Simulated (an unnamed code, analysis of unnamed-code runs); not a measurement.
**Mg2TiO4 (Imma), V_O hop (2.7 Å): barriers by charge state**

One jump of O in Mg2TiO4 (Imma) at several charges. The case: V_O hop (2.7 Å).

Program: analysis of the unnamed code runs 0.2.0. Level of theory: migration barriers of one hop by charge state from climbing-image bands, PBEsol; no image-charge correction, which largely cancels along a path. Results are calculated unless marked as measured.

### Step 1. The structure

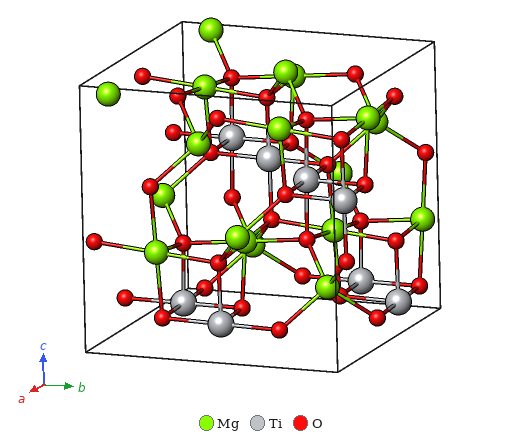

The starting structure, seen slightly off an axis (magnesium green, titanium light grey, oxygen red). Bonds to atoms that aren't drawn are left out. Some periodic images of atoms are drawn too.

The cell holds 55 atoms: 16 Mg, 8 Ti and 31 O. Its edges and angles: a = 8.408 Å, b = 8.408 Å, c = 8.478 Å, α = 90.0°, β = 90.0°, γ = 89.7°. It derives from Mg2TiO4 (space group Imma). Nearest the centre at fractional (0.622, 0.510, 0.386): O35 at 1.36 Å, Ti24 at 1.41 Å, Mg8 at 1.58 Å, O28 at 2.32 Å, O39 at 2.40 Å, Ti20 at 2.49 Å, Mg12 at 2.54 Å, O52 at 2.57 Å.

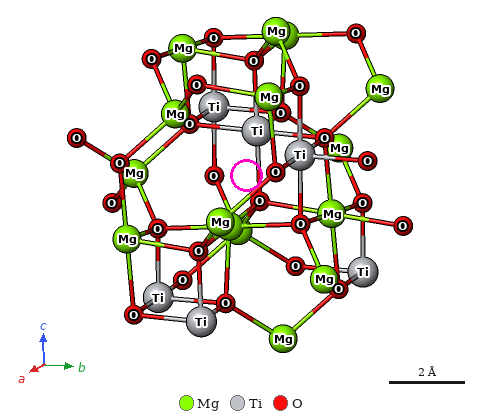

The atoms within 5 Å of the centre. A ring marks the middle of the ideal hop wherever no atom is near it.

Coordinates:

```xyz
55
Lattice="5.9316 5.9590 0.0000 -5.9316 5.9590 0.0000 0.0000 0.0000 8.4782" Properties=species:S:1:pos:R:3 pbc="T T T"
Mg    0.0000    4.4692    1.1540
Mg   -2.9658    7.4487    5.3931
Mg    2.9658    7.4487    5.3931
Mg    0.0000   10.4282    1.1540
Mg    1.4829    1.4897    2.1196
Mg   -1.4829    4.4692    6.3587
Mg    4.4487    4.4692    6.3587
Mg    1.4829    7.4487    2.1196
Mg   -1.4829    1.4897    2.1196
Mg   -4.4487    4.4692    6.3587
Mg    1.4829    4.4692    6.3587
Mg   -1.4829    7.4487    2.1196
Mg    0.0000    1.4897    7.3242
Mg   -2.9658    4.4692    3.0851
Mg    2.9658    4.4692    3.0851
Mg    0.0000    7.4487    7.3242
Ti    0.0000    2.9795    4.2391
Ti   -2.9658    5.9590    0.0000
Ti    2.9658    5.9590    0.0000
Ti    0.0000    8.9384    4.2391
Ti    0.0000    0.0000    4.2391
Ti   -2.9658    2.9795    0.0000
Ti    2.9658    2.9795    0.0000
Ti    0.0000    5.9590    4.2391
O    -1.3302    1.4897    4.2226
O    -4.2960    4.4692    8.4617
O     1.6356    4.4692    8.4617
O    -1.3302    7.4487    4.2226
O     1.3302    1.4897    4.2226
O    -1.6356    4.4692    8.4617
O     4.2960    4.4692    8.4617
O     0.0000    0.0861    2.3192
O    -2.9658    3.0656    6.5583
O     2.9658    3.0656    6.5583
O     0.0000    6.0451    2.3192
O     0.0000    2.8933    2.3192
O    -2.9658    5.8728    6.5583
O     2.9658    5.8728    6.5583
O     0.0000    8.8523    2.3192
O     0.0000    3.0656    6.1591
O    -2.9658    6.0451    1.9199
O     2.9658    6.0451    1.9199
O     0.0000    9.0246    6.1591
O    -1.3302    4.4692    4.2556
O    -4.2960    7.4487    0.0165
O     1.6356    7.4487    0.0165
O    -1.3302   10.4282    4.2556
O     0.0000    5.8728    6.1591
O    -2.9658    8.8523    1.9199
O     2.9658    8.8523    1.9199
O     0.0000   11.8318    6.1591
O     1.3302    4.4692    4.2556
O    -1.6356    7.4487    0.0165
O     4.2960    7.4487    0.0165
O     1.3302   10.4282    4.2556
```

The cell's shortest repeat is 8.4 Å.

### Step 2. The bands

Climbing-image bands with the unnamed code at one point at (¼, ¼, ¼), on 4 threads of Arm Neoverse V1, shared host:

```csv
charge,moment (μB),images,iterations,energies along the band (eV),time
+2,0,5,23,"0.00, 0.41, 1.15, 1.44, 1.11, 0.40, -0.17",21 min
0,0,5,23,"0.00, 0.21, 0.91, 1.91, 0.77, 0.86, 0.06",36 min
```

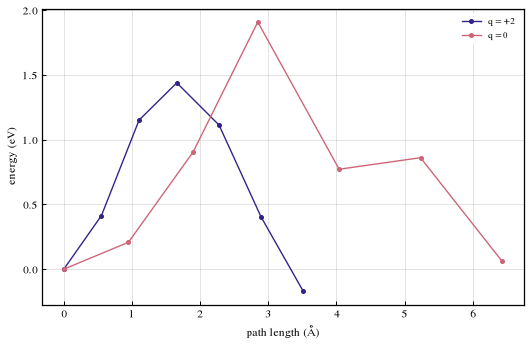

Energy along the path, by charge.

### Step 3. Barriers and rates

Arrhenius rates with an assumed prefactor of 1e13 per second. The hop rate by temperature:

```csv
temperature (K),charge +2 (1/s),charge +0 (1/s)
200,5.4e-24,7.9e-36
300,6.6e-12,8.5e-20
400,7.3e-6,8.9e-12
600,8.14,9.2e-4
800,8567,9.43
1000,5.6e5,2396
```

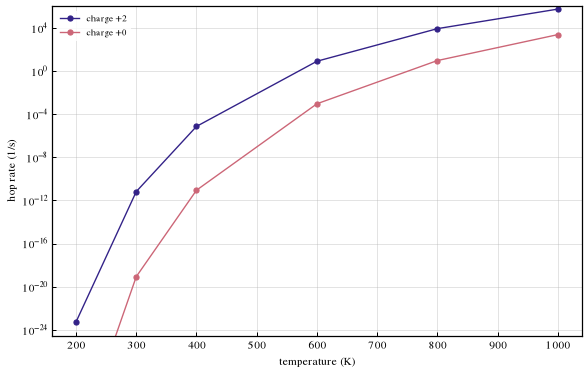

Hop rate against temperature.

### Step 4. What came out

```json
{"barrier at charge plus 2": "1.44 eV", "barrier at charge 0": "1.91 eV"}
```

**Reading.** The barrier is lowest at charge +2 (1.44 eV) and highest at 0 (1.91 eV). No image-charge correction is applied. The order of the top as a saddle was not checked for all atoms, so a bent path could be lower. Limits: one k-point off the zone centre stands for the whole zone; periodic copies of the defect are only 8.4 Å apart.

[Logs are printed without paths, hosts, clocks, repeated set-up lines and the standing remarks that a program may print on its own settings, such as how far it seeks lower states.]

[Hosts, paths, dates, database ids (printed as entryN), source tags and the programs' standing remarks are cut or masked in the printed files.]
